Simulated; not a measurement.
## Run report: MoTe2, single-point calculation

The run: single-point calculation of MoTe2 (P-6m2, 3 atoms in the cell). Method and program: DFT LDA+D3(BJ), scalar-relativistic, plane waves, PAW, no spin polarisation.

The structure derives from a Materials Project entry. Figures and captions count atoms from 1; the log counts them from 0 in places.

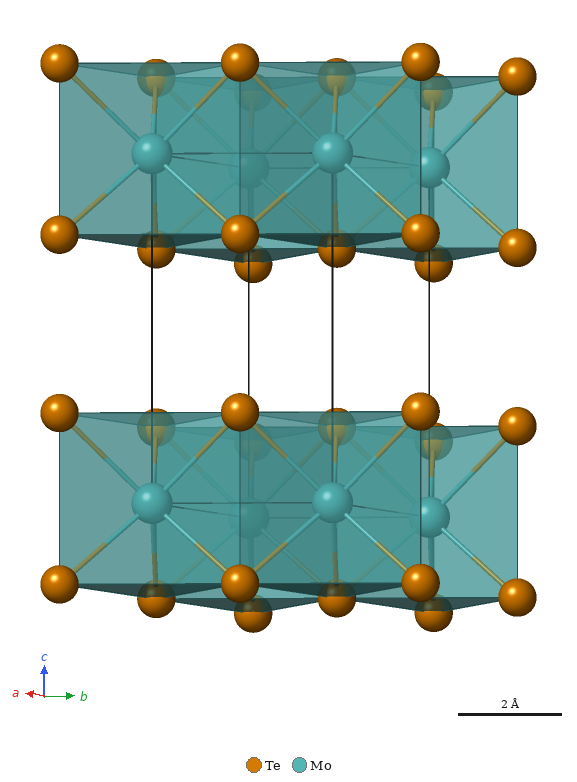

**Figure 1.** The input geometry (polyhedral view of the cell of the calculation, seen at an oblique angle; polyhedra are completed across the faces of the cell).

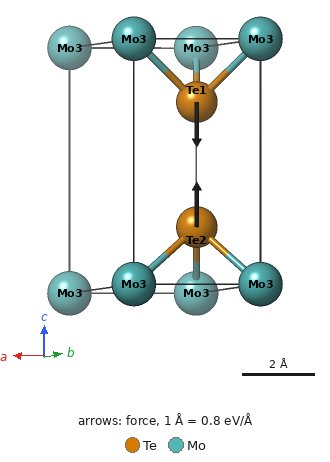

**Figure 2.** Forces on the atoms as black arrows (ball-and-stick view of the cell of the calculation, seen at an oblique angle; atoms are numbered from 1 in the order of the input). The largest act on Te1, Te2 (1.02 eV/Å). The geometry is not a stationary point of this energy.

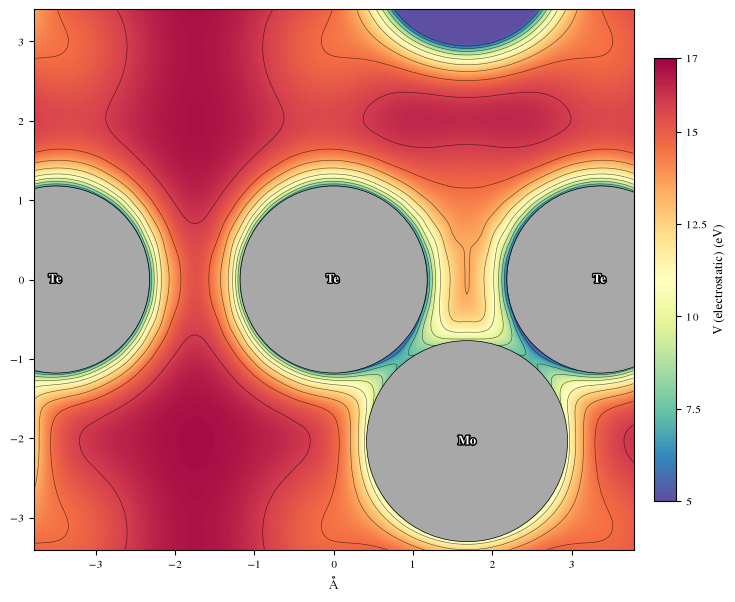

**Figure 3.** Electrostatic potential (local pseudopotential plus Hartree) felt by an electron on the (110) plane of the conventional cell. Grey discs, where drawn, cover atomic cores. Atoms in the plane: Te and Mo. Outside the cores the potential energy rises away from the atoms and is highest about 2.7 Å from the nearest atoms; outside the discs it spans about 12 eV, and its zero is arbitrary. Core electrons are frozen (PAW), so the fields are smoothed inside the atomic spheres.

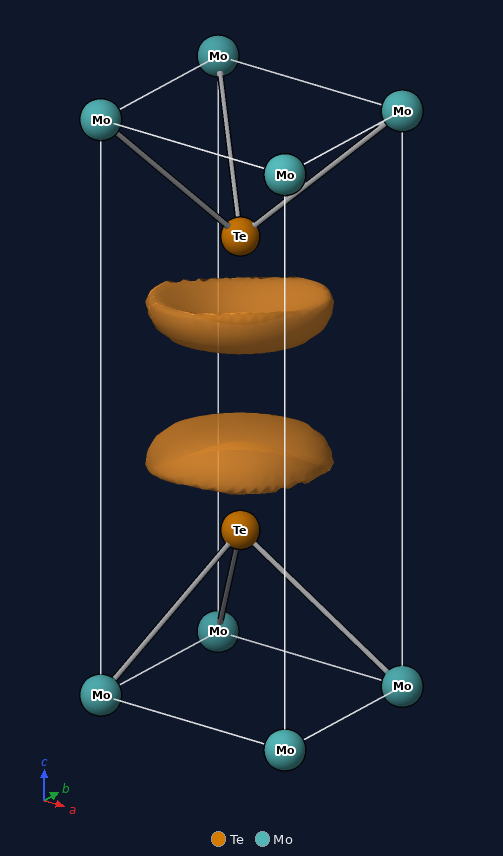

**Figure 4.** Isosurface of the electron localisation function at 0.65 (orange), seen slightly off an axis. Only the valence region is drawn (cores and ρ < 0.01 e/Å³ removed). Sticks mark near contacts. The outline is the cell set on symmetry axes. Profiles from the grid: Te–Mo (2.64 Å): the ELF is about 0.55 at the midpoint.

The input that produced these results follows, with the program's output.

## Input
```yaml
crystal:
  lattice:
    - [3.5289042492, 0.0, 0.0]
    - [-1.7644521246, 3.0561207273, 0.0]
    - [0.0, 0.0, 6.8608712674]
  atoms:
    - { symbol: Te, position: [0.3333333333, 0.6666666667, 0.7549996162] }
    - { symbol: Te, position: [0.3333333333, 0.6666666667, 0.2450003838] }
    - { symbol: Mo, position: [0.0, 0.0, 0.0] }
basis:
  ecutwfc: 420
kpoints:
  mp_grid: { grid: [9, 9, 4] }
hamiltonian:
  xc: lda
  pseudopotentials: { kind: paw }
  dispersion: d3bj
scf:
  occupations: { method: gaussian, width: 0.05 }
output:
  forces: true
  stress: true
  eigenvalues: true
  write_density: true
  write_potential: true
  elf: true
  volumetric_format: npy
```

Launch command:
```bash
dft run input.yaml --threads 1 --pin off --max-ram 2048MiB --backend cpu --events-out ev --progress --plain --runs-dir out
```

## Log
```
Warning: the engine holds no damping parameters fitted to this dispersion correction and functional, so the run takes those fitted to pbe (hamiltonian.dispersion, under Limitations)
Engine: dft, aarch64-unknown-linux-gnu
Pseudopotentials: kind: paw
Pseudopotential: Te, paw, valence charge 16, recommended cutoff 420 eV (normal), Te.paw
Pseudopotential: Mo, paw, valence charge 14, recommended cutoff 420 eV (normal), Mo.paw
Functional definition: SPW92
  exchange = slater_x
  correlation = pw_c
Crystal: 3 atoms, lattice volume = 73.993 Å³
Basis set: ecut = 420 eV, 1445 PW (Γ)
Bands: 28, of which v1, the nominal top of the filled ones, is band 23 counted from 1 (22 counted from 0)
Symmetry: 12 space group operations
Space group: P-6m2 (ITA 187), of the structure as read, at distance tolerance 4.2e-5 Å
k-points: 36 of 324 (time reversal used)
Non-local potential: Te, projectors of the file, l = 0: 2, l = 1: 2, l = 2: 2, l = 3: 2
Non-local potential: Mo, projectors of the file, l = 0: 3, l = 1: 2, l = 2: 2, l = 3: 1
PAW form: soft (Blöchl's): semilocal exchange-correlation on the pseudo side does not see the compensation charge
PAW frozen core: Te, regenerated for the run's functional, and the local potential with it (the file was generated under x = pbe(κ = 0.804, μ = 0.2195149727645171), c = pbe(β = 0.06672455060314922))
PAW frozen core: Mo, regenerated for the run's functional, and the local potential with it (the file was generated under x = pbe(κ = 0.804, μ = 0.2195149727645171), c = pbe(β = 0.06672455060314922))
PAW one-centre angular grid: Te, 590 points (default); XC on 64 Gauss nodes
PAW one-centre angular grid: Mo, 590 points (default); XC on 64 Gauss nodes
Initial density: superposition of atomic densities (neutral atoms: chi_scale 0, normalization atom), corrected by the library's trained network
Initial wavefunctions: pseudopotential atomic-orbital guess
Functional: x = slater, c = lda
SCF iter   1: F=—  HF=-18499.362279 eV  |F-HF|=—  |Δ(HF+E_count)|=         —  Δρ=7.97e-3  dr2=3.39e-2  ethr=1.77e-3  ⟨swp⟩=6.4  Hψ=4460  notcnv=0
preconditioner: auto → Resta (q_TF=auto, 2.520 Å⁻¹)  ε∞=6.6  [insulator: Δε(μ)=0.207 eV  Ē_g=7.773 eV  σ=0.050 eV  W_gap=1.00  n_scr=22 (ndim 8)  ℏωp=18.3 eV  f_vac=0.065  D(μ)=0.01/eV (n_scr^D=0)  ε∞_Penn≈6.6]
SCF iter   2: F=—  HF=-18499.358223 eV  |F-HF|=—  |Δ(HF+E_count)|=   4.06e-3  Δρ=4.17e-3  dr2=9.16e-3  ethr=7.37e-5  ⟨swp⟩=2.0  Hψ=1556  notcnv=0  defer=7
SCF iter   3: F=—  HF=-18499.357144 eV  |F-HF|=—  |Δ(HF+E_count)|=   1.08e-3  Δρ=2.19e-3  dr2=2.46e-3  ethr=1.99e-5  ⟨swp⟩=2.2  Hψ=1169  notcnv=0  defer=7
SCF iter   4: F=—  HF=-18499.356715 eV  |F-HF|=—  |Δ(HF+E_count)|=   4.29e-4  Δρ=2.62e-4  dr2=8.47e-5  ethr=5.36e-6  ⟨swp⟩=2.0  Hψ=1253  notcnv=0  defer=7
SCF iter   5: F=—  HF=-18499.356700 eV  |F-HF|=—  |Δ(HF+E_count)|=   1.49e-5  Δρ=7.64e-5  dr2=5.99e-6  ethr=1.84e-7  ⟨swp⟩=2.0  Hψ=1221  notcnv=0  defer=7
SCF iter   6: F=—  HF=-18499.356700 eV  |F-HF|=—  |Δ(HF+E_count)|=   1.07e-7  Δρ=1.86e-5  dr2=4.18e-7  ethr=1.30e-8  ⟨swp⟩=2.1  Hψ=1312  notcnv=0  defer=7
SCF iter   7: F=-18499.356700 eV  HF=-18499.356700 eV  |F-HF|=5.53e-9  |Δ(HF+E_count)|=   9.45e-8  Δρ=6.29e-6  dr2=4.06e-8  ethr=2.17e-10  ⟨swp⟩=13.2  Hψ=6961  notcnv=0
SCF 1 converged in 7 iterations: F = -18499.356700 eV  dr2 = 4.06e-8
  greatest PAW one-centre occupation: 0.999 electrons in one spin orbital (limit 2), on the Te atom at site 0 (counted from 0), in its partial waves of l = 2
SCF converged after 7 iterations
Free energy (F): -18499.356700 eV
Harris-Foulkes:  -18499.356700 eV  (|F-HF|=5.53e-9)
Internal energy: -18499.356554 eV  (E = F + TS)
E sigma→0 (E₀):  -18499.356627 eV
Entropy (-TS):   -0.000146 eV (-0.049 meV/atom)
Fermi energy:    12.959927 eV
--- Per-component energies (eV) ---
  E_band       = -574.452282
  E_kinetic    = 813.488618
  E_local      = -3970.618595  (includes V_loc(G=0)·N_el)
  E_nonlocal   = -459.357166
  E_hartree    = 2199.557256
  E_xc         = -433.448720
  E_vxc        = -442.721578  (∫ρ·V_xc dr)
  E_paw        = -12110.953764  (= ΣΔE_a)
  E_vpaw       = -914.355848  (= ΣTr[D̂ρ^β])
  E_aug_tail   = -0.000303  (compensation charges beyond the density's cutoff)
  E_ewald      = -4538.224624
  E_disp       = -1.629395  (pairwise vdW)
  E_core_change = 1.830139  (= ΣΔE_core)
  E_smearing   = -0.000146  (= −TS)
  E_closure    = 0.000000  (closes the sum)
  Σ components = -18499.356700   (vs F -18499.356700, Δ=0.00e0)
--- Forces (eV/Å), atoms counted from 1 ---
  atom   1  Te     0.00000000    -0.00000000    -1.02266131
  atom   2  Te    -0.00000000    -0.00000000     1.02266131
  atom   3  Mo     0.00000000     0.00000000     0.00000000
  max |Σ_I F_I| component: 1.85e-17 eV/Å
--- Stress (GPa, compression-positive) ---
       -1.407280       0.000000       0.000000
        0.000000      -1.407280       0.000000
        0.000000       0.000000      12.349501
  P = ⅓ Tr σ = 3.1783 GPa (31.783 kbar)
--- Band table (eV; the first three rows and the last of 36) ---
  k-point 0: bands = ["-48.2188", "-24.1698", "-24.1698", "-24.1378", "-24.1378", "-24.0974", "-24.0974", "-24.0847", "-24.0805", "-24.0805", "-24.0545", "-22.4603", "-22.3219", "-22.3219", "-0.9400", "0.7356", "6.2538", "10.0351", "10.0351", "11.0506", "11.0506", "11.4826", "12.5220", "15.5573", "15.5573", "15.6600", "15.6600", "17.9043"]
  k-point 1: bands = ["-48.2188", "-24.1694", "-24.1694", "-24.1380", "-24.1380", "-24.0965", "-24.0965", "-24.0816", "-24.0816", "-24.0808", "-24.0584", "-22.4603", "-22.3219", "-22.3219", "-0.8268", "0.5043", "6.7835", "10.0503", "10.0503", "10.5503", "11.0298", "11.0298", "12.7108", "15.3414", "15.3414", "15.9014", "15.9014", "18.0772"]
  k-point 2: bands = ["-48.2188", "-24.1691", "-24.1691", "-24.1381", "-24.1381", "-24.0955", "-24.0955", "-24.0828", "-24.0828", "-24.0746", "-24.0646", "-22.4603", "-22.3218", "-22.3218", "-0.6696", "0.2393", "7.5623", "9.5141", "10.0662", "10.0662", "11.0085", "11.0085", "12.7912", "15.2391", "15.2391", "16.0305", "16.0305", "18.2020"]
  k-point 35: bands = ["-48.2081", "-24.1827", "-24.1592", "-24.1259", "-24.1255", "-24.1118", "-24.0955", "-24.0882", "-24.0876", "-24.0688", "-24.0507", "-22.4699", "-22.3921", "-22.3517", "1.5946", "1.7005", "7.2898", "7.8000", "8.2917", "9.0508", "9.7204", "9.7608", "12.1621", "13.0442", "13.8845", "15.3036", "16.2025", "18.2801"]
```

## Key numbers

```csv
quantity,value
outcome,converged
space group (tolerance 0.01 Å),P-6m2 (187)
electrons treated,46
free energy,−18499.3567 eV
Fermi energy,12.960 eV
gap on the k-point mesh,0.14 eV
pressure,3.18 GPa
largest force (length of the vector),1.023 eV/Å
hardware,"1 thread of Arm Neoverse N1, 98 GiB of memory available, shared host"
wall time,17 s
peak memory,0.33 GiB
```

## Remarks

Notes on the run: the dispersion correction has no parameters fitted for this combination and takes those fitted for PBE.
